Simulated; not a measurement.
# P₂+ (doublet): one geometry, many settings at distance P1–P2 = 3.701 Å

What do other methods and options give for P₂+ (doublet) at this geometry, and how long do they take?

Program: an electronic-structure code, Gaussian basis. Level of theory: the settings change from run to run. These are calculated values, not measurements.

36 further runs of the same task are left out: 8 for a known fault of the program, 23 that didn't finish, 5 set aside as unsound or not needed. Runs told in other sessions of the task aren't counted.

## 1. What is computed

The geometry derives from a PBE0/def2-TZVP stationary point (not a proven minimum). One bond is set to the value named and the two fragments are kept rigid.

2 atoms, charge 1, spin multiplicity 2.

Atoms are counted from 1 here; the program's logs count them from 0.

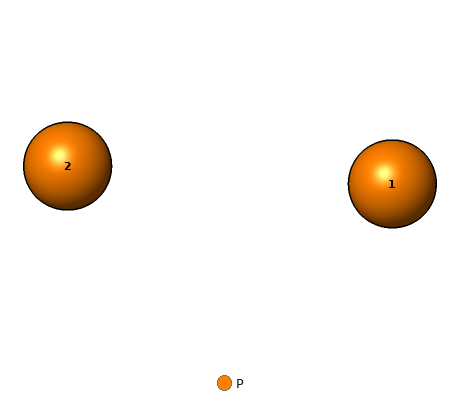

The geometry (phosphorus orange); atoms are numbered from 1 in the order of the file.

## 2. BCCD on ROHF/6-31G

The input, in.yaml:

```yaml
crystal:
  periodic: [false, false, false]
  atoms:
    - {symbol: P, position_ang: [0.000000, 0.000000, 0.000000]}
    - {symbol: P, position_ang: [0.000000, 0.000000, 3.701000]}
basis:
  gaussian: {orbitals: 6-31G}
total_charge: 1
magnetization: {spin_polarized: false, initial_magnetization: 1}
correlation: {method: bccd, electrons: valence}
scf: {lower_state_search: full}
output: {forces: true}
```

On the command line:

```console
dft run in.yaml --threads 1 --pin off --events-out ev --progress --plain --max-ram 2393MiB
```

Log (excerpt; [...] marks lines left out):

```text
Functional definition: HF
  name "HF"
  cite "Fock, Z. Phys. 61, 126 (1930) doi:10.1007/BF01340294"
  parent pbe
[...]
280 factors; integrals over basis functions are off by at most 2.4e-4 eV
[...]
mean field -18527.78609051 eV, -680.8835802418 hartree, gradient 3.2e-6 eV, S^2 0.750000; 40 other end points of the search recorded, 0 dependent functions left out
[...]
determinant -18527.78609051 eV, -680.8835802418 hartree, with singles and doubles -18530.48861427 eV, -680.9828961582 hartree
determinant -18527.74976716 eV, -680.8822453833 hartree, with singles and doubles -18530.46922204 eV, -680.9821835067 hartree
determinant -18527.07774511 eV, -680.8575490283 hartree, with singles and doubles -18529.36034213 eV, -680.9414329218 hartree
[...]
reference -18523.97691898 eV, -680.7435957698 hartree; 5, 4 occupied and 11, 12 virtual orbitals, 280 factors
second order -12.03903136 eV of doubles, -0.00047515 eV of singles
cycle   1  -5.92978696 eV  change   -6.9e-1 eV  update   1.1e-1
[...]
cycle  71  -8.84296527 eV  change   -2.5e-6 eV  update   3.0e-7
WARN: in the space of 8 natural orbitals, full CI finds another state of this spin 0.155 eV below this run's state, or below the method's energy where it doesn't find this run's state
WARN: the results are in doubt because among natural orbitals full CI differs from the method by +0.481 eV
[...]
Total energy: -18532.81988424 eV, -681.0685687494 hartree
Atom 0 at     0.000000     0.000000     0.000000 Å, force    -0.000000     0.000000    -1.561750 eV/Å
Atom 1 at     0.000000     0.000000     3.701000 Å, force     0.000000    -0.000000     1.561750 eV/Å
Dipole moment:     0.000000     0.000000    -0.000001 e Å
In doubt: among natural orbitals full CI differs from the method by +0.481 eV
```

Run time: 11 s. Hardware: 1 thread of Arm Neoverse V1, shared host.

From the report: correlation -8.8430 eV; largest double amplitude 0.91. The program marks this result as in doubt; its last lines say why.

[end of part 1 of 3]
